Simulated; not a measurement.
# Single-point calculation of MnPt$_{3}$

MnPt$_{3}$ (Pm-3m, 4 atoms in the cell), computed with DFT, r2SCAN, plane waves, PAW, spin-polarised.

The structure derives from an entry of the Crystallography Open Database. Figures and captions count atoms from 1; the log counts them from 0 in places.

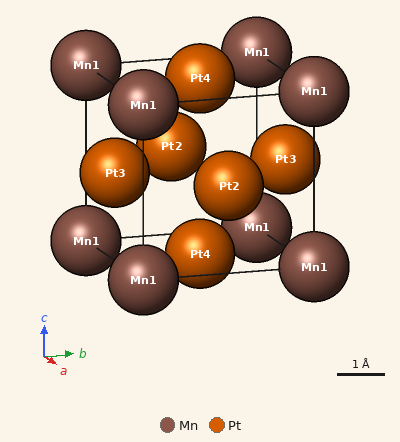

**Figure 1.** The structure (spheres-only view of the cell of the calculation, seen slightly off an axis; atoms are numbered from 1 in the order of the input).

Input:
```yaml
crystal:
  lattice:
    - [3.8696358698, 0.0, 0.0]
    - [0.0, 3.8696358698, 0.0]
    - [0.0, 0.0, 3.8696358698]
  atoms:
    - { symbol: Mn, position: [0.0, 0.0, 0.0], spin: 4.46 }
    - { symbol: Pt, position: [0.0, 0.5, 0.5], spin: 0.21 }
    - { symbol: Pt, position: [0.5, 0.0, 0.5], spin: 0.21 }
    - { symbol: Pt, position: [0.5, 0.5, 0.0], spin: 0.21 }
kpoints:
  mp_grid: { grid: [12, 12, 12] }
hamiltonian:
  xc: r2scan
scf:
  occupations: { method: gaussian, width: 0.1 }
  initial_density: { chi_scale: 0.1 }
output:
  forces: true
  eigenvalues: true
  stress: true
magnetization:
  spin_polarized: true
accuracy: high
```

Machine: 1 thread of Intel Xeon @ 2.50GHz (Skylake/Cascade Lake), 12 GiB of memory available, shared host.

Command:
```bash
dft run input.yaml --threads 1 --pin off --max-ram 2560MiB --backend cpu --events-out ev --progress --plain --runs-dir out
```

Output:
```
Engine: dft, x86_64-unknown-linux-gnu
Pseudopotentials: kind: paw
Pseudopotential: Mn, paw, valence charge 15, recommended cutoff 500 eV (meta_gga), Mn.paw
Pseudopotential: Pt, paw, valence charge 18, recommended cutoff 500 eV (meta_gga), Pt.paw
Functional definition: r2SCAN
  parameter k0 = 0.174
  parameter k1 = 0.065
  parameter a1 = 4.9479
  exchange = r2scan_x(k0 = k0, k1 = k1, a1 = a1)
  correlation = r2scan_c
Crystal: 4 atoms, lattice volume = 57.944 Å³
Basis set: ecut = 500 eV, 1419 PW (Γ), exchange–correlation on 180×180×180 points (125 copies of the dense FFT grid, shifted against one another)
Bands: 45, of which v1, the nominal top of the filled ones, is band 35 counted from 1 (34 counted from 0)
Symmetry: 48 space group operations
Space group: Pm-3m (ITA 221), of the structure as read, at distance tolerance 3.9e-5 Å
Magnetic group: BNS 221.92 (UNI 1594), of the structure as read, at distance tolerance 3.9e-5 Å
k-points: 84 of 1728
Non-local potential: Mn, projectors of the file, l = 0: 3, l = 1: 2, l = 2: 3, l = 3: 1
Non-local potential: Pt, projectors of the file, l = 0: 3, l = 1: 2, l = 2: 2, l = 3: 1
PAW form: soft (Blöchl's): semilocal exchange-correlation on the pseudo side does not see the compensation charge
PAW frozen core: Mn, regenerated for the run's functional (the file was generated under x = pbe(κ = 0.804, μ = 0.2195149727645171), c = pbe(β = 0.06672455060314922))
PAW frozen core: Pt, regenerated for the run's functional (the file was generated under x = pbe(κ = 0.804, μ = 0.2195149727645171), c = pbe(β = 0.06672455060314922))
PAW one-centre angular grid: Mn, 590 points (default); XC on 160 Gauss nodes
PAW one-centre angular grid: Pt, 590 points (default); XC on 160 Gauss nodes
Initial density: superposition of atomic densities (chi_scale 0.1, normalization cell, long waves kept (reshape's long-wave potential 0.00 eV rms))
Starting moments: Σ|m| = 5.09 μB on 4 of 4 sites
Initial wavefunctions: pseudopotential atomic-orbital guess
Functional: x = r2scan, c = r2scan; τ floored in thin density (d = 2e-4 eV/Å³)
SCF iter   1: F=—  HF=-41517.099481 eV  |F-HF|=—  |Δ(HF+E_count)|=         —  Δρ=6.91e-2 (↑6.91e-2 ↓6.36e-2)  dr2=1.32e1  dr2_τ=9.28e-2  dr2_m=6.65e-2  M=4.517 μB ∫|m|=4.660 μB  β_m=1.00  ethr=3.10e-3  ⟨swp⟩=5.9  Hψ=25358  notcnv=0  defer=27
Mixer restart at iter 1: flushing history
preconditioner: auto → Kerker (q_TF=auto, 2.809 Å⁻¹)  [metal: Δε(μ)=0.006 eV  Ē_g=10.105 eV  σ=0.100 eV  W_gap=0.03  n_scr=18 (ndim 8)  ℏωp=29.7 eV  f_vac=0.000  D(μ)=2.19/eV (n_scr^D=18)]
spin=Collinear: Kerker preconditioning applied to the charge; magnetization (m = ρ↑ − ρ↓) channel mixes plain (no charge-response kernel on spin).
SCF iter   2: F=—  HF=-41516.821466 eV  |F-HF|=—  |Δ(HF+E_count)|=   2.78e-1  Δρ=4.42e-2 (↑3.85e-2 ↓4.42e-2)  dr2=5.93e0  dr2_τ=3.17e-2  dr2_m=7.07e-3  M=4.430 μB ∫|m|=4.718 μB  β_m=1.00  ethr=3.10e-3  ⟨swp⟩=2.7  Hψ=14060  notcnv=0  defer=636  κ⁻¹=1.0e0(r=1)
SCF iter   3: F=—  HF=-41516.406398 eV  |F-HF|=—  |Δ(HF+E_count)|=   4.15e-1  Δρ=1.67e-2 (↑1.67e-2 ↓1.31e-2)  dr2=5.29e-1  dr2_τ=4.93e-3  dr2_m=6.88e-3  M=4.397 μB ∫|m|=4.803 μB  β_m=1.00  ethr=3.10e-3  ⟨swp⟩=3.3  Hψ=13825  notcnv=0  defer=621  κ⁻¹=3.6e-2(r=2)
SCF iter   4: F=—  HF=-41516.268268 eV  |F-HF|=—  |Δ(HF+E_count)|=   1.38e-1  Δρ=1.19e-2 (↑9.61e-3 ↓1.19e-2)  dr2=1.88e-1  dr2_τ=5.04e-3  dr2_m=2.22e-3  M=4.437 μB ∫|m|=4.833 μB  β_m=1.00  ethr=7.66e-4  ⟨swp⟩=2.4  Hψ=11393  notcnv=0  defer=598  κ⁻¹=8.5e-3(r=3)
SCF iter   5: F=—  HF=-41516.337504 eV  |F-HF|=—  |Δ(HF+E_count)|=         —  Δρ=4.83e-3 (↑4.83e-3 ↓4.78e-3)  dr2=4.27e-2  dr2_τ=6.75e-4  dr2_m=3.61e-4  M=4.501 μB ∫|m|=4.892 μB  β_m=1.00  ethr=2.72e-4  ⟨swp⟩=2.0  Hψ=13234  notcnv=0  defer=598
Mixer restart at iter 5: flushing history
SCF iter   6: F=—  HF=-41516.353922 eV  |F-HF|=—  |Δ(HF+E_count)|=   1.64e-2  Δρ=4.07e-3 (↑4.07e-3 ↓3.98e-3)  dr2=2.81e-2  dr2_τ=4.71e-4  dr2_m=5.21e-5  M=4.512 μB ∫|m|=4.908 μB  β_m=1.00  ethr=6.19e-5  ⟨swp⟩=1.0  Hψ=7560  notcnv=0  defer=598  κ⁻¹=1.0e0(r=1)
SCF iter   7: F=—  HF=-41516.380382 eV  |F-HF|=—  |Δ(HF+E_count)|=   2.65e-2  Δρ=2.71e-3 (↑2.01e-3 ↓2.71e-3)  dr2=1.04e-2  dr2_τ=1.64e-4  dr2_m=1.21e-4  M=4.524 μB ∫|m|=4.924 μB  β_m=1.00  ethr=4.07e-5  ⟨swp⟩=2.6  Hψ=12548  notcnv=0  defer=598  κ⁻¹=3.5e-2(r=2)
SCF iter   8: F=—  HF=-41516.387465 eV  |F-HF|=—  |Δ(HF+E_count)|=   7.08e-3  Δρ=9.28e-4 (↑6.36e-4 ↓9.28e-4)  dr2=1.15e-3  dr2_τ=1.49e-5  dr2_m=7.40e-5  M=4.502 μB ∫|m|=4.897 μB  β_m=1.00  ethr=1.50e-5  ⟨swp⟩=2.0  Hψ=12309  notcnv=0  defer=598  κ⁻¹=8.5e-3(r=3)
SCF iter   9: F=—  HF=-41516.387748 eV  |F-HF|=—  |Δ(HF+E_count)|=   2.83e-4  Δρ=5.37e-4 (↑4.59e-4 ↓5.37e-4)  dr2=3.81e-4  dr2_τ=8.24e-6  dr2_m=8.85e-6  M=4.487 μB ∫|m|=4.881 μB  β_m=1.00  ethr=1.67e-6  ⟨swp⟩=2.1  Hψ=11927  notcnv=0  defer=597  κ⁻¹=1.8e-3(r=4)
SCF iter  10: F=—  HF=-41516.387844 eV  |F-HF|=—  |Δ(HF+E_count)|=   9.60e-5  Δρ=3.48e-4 (↑3.35e-4 ↓3.48e-4)  dr2=9.37e-5  dr2_τ=5.10e-6  dr2_m=3.41e-5  M=4.484 μB ∫|m|=4.875 μB  β_m=1.00  ethr=5.52e-7  ⟨swp⟩=2.0  Hψ=13378  notcnv=0  defer=597  κ⁻¹=4.4e-4(r=5)
SCF iter  11: F=—  HF=-41516.387987 eV  |F-HF|=—  |Δ(HF+E_count)|=   1.43e-4  Δρ=2.69e-4 (↑2.35e-4 ↓2.69e-4)  dr2=5.05e-5  dr2_τ=2.72e-6  dr2_m=1.99e-5  M=4.497 μB ∫|m|=4.889 μB  β_m=1.00  ethr=1.36e-7  ⟨swp⟩=2.9  Hψ=14805  notcnv=0  defer=597  κ⁻¹=4.1e-4(r=6)
SCF iter  12: F=—  HF=-41516.388003 eV  |F-HF|=—  |Δ(HF+E_count)|=   1.57e-5  Δρ=1.26e-4 (↑1.24e-4 ↓1.26e-4)  dr2=6.61e-6  dr2_τ=7.43e-7  dr2_m=5.04e-6  M=4.529 μB ∫|m|=4.923 μB  β_m=1.00  ethr=7.32e-8  ⟨swp⟩=2.0  Hψ=13379  notcnv=0  defer=597  κ⁻¹=8.6e-5(r=7)
SCF iter  13: F=—  HF=-41516.388008 eV  |F-HF|=—  |Δ(HF+E_count)|=   4.54e-6  Δρ=1.20e-4 (↑1.20e-4 ↓1.01e-4)  dr2=5.32e-6  dr2_τ=6.85e-7  dr2_m=4.72e-6  M=4.521 μB ∫|m|=4.916 μB  β_m=1.00  ethr=9.57e-9  ⟨swp⟩=2.0  Hψ=13478  notcnv=0  defer=597  κ⁻¹=8.8e-6(r=8)
SCF iter  14: F=—  HF=-41516.388042 eV  |F-HF|=—  |Δ(HF+E_count)|=   3.42e-5  Δρ=7.98e-5 (↑7.98e-5 ↓5.83e-5)  dr2=2.37e-6  dr2_τ=2.78e-7  dr2_m=1.89e-6  M=4.507 μB ∫|m|=4.901 μB  β_m=1.00  ethr=7.71e-9  ⟨swp⟩=2.0  Hψ=13385  notcnv=0  defer=597  κ⁻¹=6.7e-6(r=8)
SCF iter  15: F=—  HF=-41516.388038 eV  |F-HF|=—  |Δ(HF+E_count)|=   3.76e-6  Δρ=5.68e-5 (↑4.83e-5 ↓5.68e-5)  dr2=4.73e-7  dr2_τ=1.68e-7  dr2_m=1.27e-6  M=4.494 μB ∫|m|=4.887 μB  β_m=1.00  ethr=3.44e-9  ⟨swp⟩=3.3  Hψ=15890  notcnv=0  defer=597  κ⁻¹=5.0e-6(r=8)
SCF iter  16: F=—  HF=-41516.388047 eV  |F-HF|=—  |Δ(HF+E_count)|=   8.66e-6  Δρ=1.95e-5 (↑1.95e-5 ↓1.56e-5)  dr2=1.18e-7  dr2_τ=1.65e-8  dr2_m=1.07e-7  M=4.501 μB ∫|m|=4.893 μB  β_m=1.00  ethr=6.86e-10  ⟨swp⟩=3.6  Hψ=17224  notcnv=0  defer=597  κ⁻¹=6.0e-5(r=8)
SCF iter  17: F=—  HF=-41516.388048 eV  |F-HF|=—  |Δ(HF+E_count)|=   9.13e-7  Δρ=9.47e-6 (↑9.47e-6 ↓7.51e-6)  dr2=1.17e-7  dr2_τ=9.69e-10  dr2_m=3.40e-9  M=4.504 μB ∫|m|=4.897 μB  β_m=1.00  ethr=1.71e-10  ⟨swp⟩=2.7  Hψ=14527  notcnv=0  defer=597  κ⁻¹=3.6e-5(r=8)
SCF iter  18: F=—  HF=-41516.388048 eV  |F-HF|=—  |Δ(HF+E_count)|=   1.94e-8  Δρ=5.33e-6 (↑5.33e-6 ↓5.25e-6)  dr2=3.84e-8  dr2_τ=4.72e-10  dr2_m=1.74e-9  M=4.504 μB ∫|m|=4.897 μB  β_m=1.00  ethr=1.70e-10  ⟨swp⟩=2.6  Hψ=13165  notcnv=0  defer=597  κ⁻¹=6.0e-5(r=8)
iter 19 met the thresholds in force, and the SCF goes on for the forces or the stress (scf.convergence.dr2_threshold)
SCF iter  19: F=-41516.388048 eV  HF=-41516.388048 eV  |F-HF|=8.35e-8  |Δ(HF+E_count)|=   5.99e-8  Δρ=7.14e-6 (↑6.85e-6 ↓7.14e-6)  dr2=3.82e-9  dr2_τ=3.26e-9  dr2_m=2.47e-8  M=4.504 μB ∫|m|=4.897 μB  β_m=1.00  ethr=5.56e-11  ⟨swp⟩=8.3  Hψ=34745  notcnv=0  κ⁻¹=3.6e-6(r=8)
SCF iter  20: F=—  HF=-41516.388048 eV  |F-HF|=—  |Δ(HF+E_count)|=   8.61e-8  Δρ=2.37e-6 (↑2.37e-6 ↓2.28e-6)  dr2=3.08e-9  dr2_τ=2.35e-10  dr2_m=1.57e-9  M=4.504 μB ∫|m|=4.897 μB  β_m=1.00  ethr=5.54e-12  ⟨swp⟩=2.0  Hψ=13352  notcnv=0  κ⁻¹=2.5e-5(r=8)
SCF iter  21: F=—  HF=-41516.388048 eV  |F-HF|=—  |Δ(HF+E_count)|=   1.79e-8  Δρ=9.37e-7 (↑5.21e-7 ↓9.37e-7)  dr2=5.88e-10  dr2_τ=2.78e-11  dr2_m=9.01e-11  M=4.504 μB ∫|m|=4.897 μB  β_m=1.00  ethr=4.47e-12  ⟨swp⟩=2.0  Hψ=13388  notcnv=0  κ⁻¹=7.7e-6(r=8)
SCF iter  22: F=—  HF=-41516.388048 eV  |F-HF|=—  |Δ(HF+E_count)|=  1.46e-10  Δρ=5.73e-7 (↑4.80e-7 ↓5.73e-7)  dr2=1.02e-10  dr2_τ=1.53e-11  dr2_m=1.16e-10  M=4.504 μB ∫|m|=4.897 μB  β_m=1.00  ethr=1.00e-12  ⟨swp⟩=2.0  Hψ=12914  notcnv=0  κ⁻¹=2.1e-6(r=8)
SCF iter  23: F=—  HF=-41516.388048 eV  |F-HF|=—  |Δ(HF+E_count)|=  8.37e-10  Δρ=2.04e-7 (↑1.75e-7 ↓2.04e-7)  dr2=1.75e-11  dr2_τ=2.01e-12  dr2_m=1.14e-11  M=4.504 μB ∫|m|=4.897 μB  β_m=1.00  ethr=1.00e-12  ⟨swp⟩=2.0  Hψ=13342  notcnv=0  κ⁻¹=4.5e-6(r=8)
SCF iter  24: F=—  HF=-41516.388048 eV  |F-HF|=—  |Δ(HF+E_count)|=  9.46e-11  Δρ=8.81e-8 (↑8.81e-8 ↓8.79e-8)  dr2=8.69e-12  dr2_τ=3.06e-13  dr2_m=2.43e-13  M=4.504 μB ∫|m|=4.897 μB  β_m=1.00  ethr=1.00e-12  ⟨swp⟩=2.7  Hψ=13556  notcnv=0  κ⁻¹=6.8e-6(r=8)
SCF iter  25: F=-41516.388048 eV  HF=-41516.388048 eV  |F-HF|=5.09e-11  |Δ(HF+E_count)|=  2.91e-11  Δρ=1.62e-7 (↑1.62e-7 ↓1.34e-7)  dr2=4.41e-12  dr2_τ=1.30e-12  dr2_m=1.08e-11  M=4.504 μB ∫|m|=4.897 μB  ethr=1.00e-12  ⟨swp⟩=3.0  Hψ=24398  notcnv=0
SCF 1 converged in 25 iterations: F = -41516.388048 eV  dr2 = 4.41e-12
  greatest PAW one-centre occupation: 1.004 electrons in one spin orbital (limit 2), on the Mn atom at site 0 (counted from 0), in its partial waves of l = 1
```

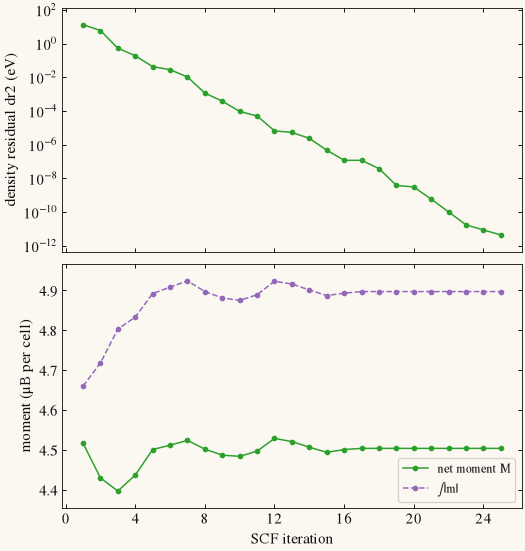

**Figure 2.** Convergence of the self-consistent field: density residual dr2 and magnetic moment against the SCF iteration. The residual falls at every step. The net moment starts and ends at 4.5 μB per cell.

```
this state was not tested for a lower state beside it, because the mixer in use, unlike msr1, does not test its closes by its own steps (another_mixer; see scf.mixing.algorithm and scf.lower_state_search)
SCF converged after 25 iterations
Magnetization: 4.5038 μB (36.7519 up, 32.2481 down)
Absolute magnetization: 4.9006 μB (∫|ρ↑−ρ↓|, with the PAW one-centre terms)
Spin contamination: 0.2691 ħ² per cell (⟨S²⟩ above its minimum at these occupations)
Per-site moments (μB) at R_I (Å): [(3.9968727585804875, 1.1287013777565422), (0.19204864886863732, 1.1287013777565422), (0.19204864886863707, 1.1287013777565422), (0.19204864886863732, 1.1287013777565422)]
Free energy (F): -41516.388048 eV
Harris-Foulkes:  -41516.388048 eV  (|F-HF|=5.09e-11)
Internal energy: -41516.373397 eV  (E = F + TS)
E sigma→0 (E₀):  -41516.380722 eV
Entropy (-TS):   -0.014651 eV (-3.663 meV/atom)
Fermi energy:    21.920396 eV
--- Per-component energies (eV) ---
  E_band       = -664.514126
  E_kinetic    = 2219.496539
  E_local      = -6159.617329  (includes V_loc(G=0)·N_el)
  E_nonlocal   = 854.626601
  E_hartree    = 2368.856584
  E_xc         = -862.069625
  E_vxc        = -1177.480061  (∫ρ·V_xc dr)
  E_paw        = -29754.862103  (= ΣΔE_a)
  E_vpaw       = -1215.518701  (= ΣTr[D̂ρ^β])
  E_aug_tail   = 0.000490  (compensation charges beyond the density's cutoff)
  E_vtau       = 76.265142  (kinetic-family band-sum trace: ∫τ·v_τ [+ j·A + Jᵃ·Aᵃ] dr)
  E_ewald      = -10181.827026
  E_core_change = -0.977526  (= ΣΔE_core)
  E_smearing   = -0.014651  (= −TS)
  E_closure    = -0.000000  (closes the sum)
  Σ components = -41516.388048   (vs F -41516.388048, Δ=0.00e0)
--- Forces (eV/Å), atoms counted from 1 ---
  atom   1  Mn    -0.00000000     0.00000000    -0.00000000
  atom   2  Pt     0.00000000    -0.00000000    -0.00000000
  atom   3  Pt     0.00000000    -0.00000000     0.00000000
  atom   4  Pt    -0.00000000    -0.00000000    -0.00000000
  max |Σ_I F_I| component: 8.73e-29 eV/Å
--- Stress (GPa, compression-positive) ---
        7.415518       0.000000       0.000000
        0.000000       7.415518       0.000000
        0.000000       0.000000       7.415518
  P = ⅓ Tr σ = 7.4155 GPa (74.155 kbar)
--- Band table (eV; the first three rows and the last of 168) ---
  k-point 0 ↑: bands = ["-78.7408", "-78.6948", "-78.6948", "-62.8220", "-32.5877", "-32.5877", "-32.5877", "-32.3059", "-32.3059", "-32.3059", "-32.1906", "-32.1906", "-32.1906", "-30.2936", "-30.2936", "-30.2936", "11.6697", "14.4655", "15.0271", "15.0271", "15.2420", "15.2420", "15.2420", "18.1577", "18.1577", "18.1577", "19.8860", "19.8860", "21.2705", "21.2705", "21.3717", "21.3717", "21.3717", "21.9521", "22.4916", "22.4916", "22.4916", "23.8448", "23.8448", "23.8448", "30.9441", "30.9441", "32.8099", "33.6299", "33.6299"]
  k-point 1 ↑: bands = ["-78.7401", "-78.6955", "-78.6948", "-62.8220", "-32.5838", "-32.5838", "-32.5812", "-32.3069", "-32.3069", "-32.3062", "-32.1974", "-32.1933", "-32.1933", "-30.2944", "-30.2939", "-30.2939", "11.7662", "14.5285", "15.0595", "15.1023", "15.2779", "15.2996", "15.2996", "18.1025", "18.1987", "18.1987", "19.8344", "19.9034", "21.1230", "21.1230", "21.1739", "21.2402", "21.3693", "21.8659", "22.0947", "22.0947", "22.4918", "23.3773", "24.4390", "24.4390", "30.8907", "31.1268", "32.9222", "33.6896", "33.6896"]
  k-point 2 ↑: bands = ["-78.7380", "-78.6975", "-78.6948", "-62.8220", "-32.5727", "-32.5727", "-32.5620", "-32.3104", "-32.3104", "-32.3070", "-32.2174", "-32.2005", "-32.2005", "-30.2965", "-30.2948", "-30.2948", "12.0507", "14.7085", "15.1486", "15.3211", "15.3834", "15.4717", "15.4717", "17.9447", "18.3210", "18.3210", "19.6858", "19.9531", "20.4476", "20.4476", "20.8987", "21.1374", "21.3632", "21.5820", "21.5820", "21.6317", "22.2915", "22.4925", "25.4957", "25.4957", "30.7421", "31.0205", "33.5970", "33.5970", "33.9438"]
  k-point 83 ↓: bands = ["-78.5401", "-78.5401", "-78.5401", "-57.1886", "-32.5289", "-32.3017", "-32.3017", "-32.3017", "-32.0181", "-32.0181", "-31.9516", "-31.9516", "-31.9516", "-24.6957", "-24.6957", "-24.6957", "14.8240", "14.8240", "14.8240", "14.9169", "17.9198", "17.9198", "17.9198", "18.9239", "18.9239", "18.9239", "19.7945", "19.7945", "21.5086", "21.5086", "21.5086", "21.5669", "22.3181", "22.3181", "22.3181", "24.5423", "24.5423", "24.5423", "25.1420", "25.1420", "28.6138", "28.6138", "28.6138", "31.3761", "37.4482"]
```

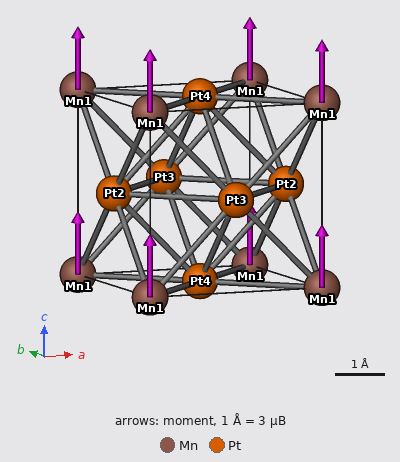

**Figure 3.** Magnetic moments of the sites as pink arrows (ball-and-stick view of the cell of the calculation, seen slightly off an axis; atoms are numbered from 1 in the order of the input); small moments hardly show. The run is collinear, so the axis drawn is arbitrary. Site moments: Mn1 (4.00 μB); all 3 Pt atoms (0.19 μB). They are counted near the atoms and needn't add up to the moment of the cell.

Results in brief:

| quantity | value |
| --- | --- |
| outcome | converged |
| space group (tolerance 0.01 Å) | Pm-3m (221) |
| electrons treated | 69 |
| free energy | −41516.3880 eV |
| Fermi energy | 21.920 eV |
| gap on the k-point mesh | none (metallic) |
| net moment of the cell | 4.50 μB |
| integrated absolute moment | 4.90 μB |
| pressure | 7.42 GPa |
| largest force (length of the vector) | under 0.001 eV/Å |
| wall time | 2.1 min |
| peak memory | 1.1 GiB |

Remarks:

Settings chosen away from the usual ones: accuracy set to high; scf.initial_density.chi_scale set to 0.1; basis.ecutwfc removed. The program warns: the state was not tested for a lower one. Spin–orbit coupling is left out, which matters for Pt. The cell is under a pressure of 7.4 GPa at this level, so it is not at its equilibrium volume.
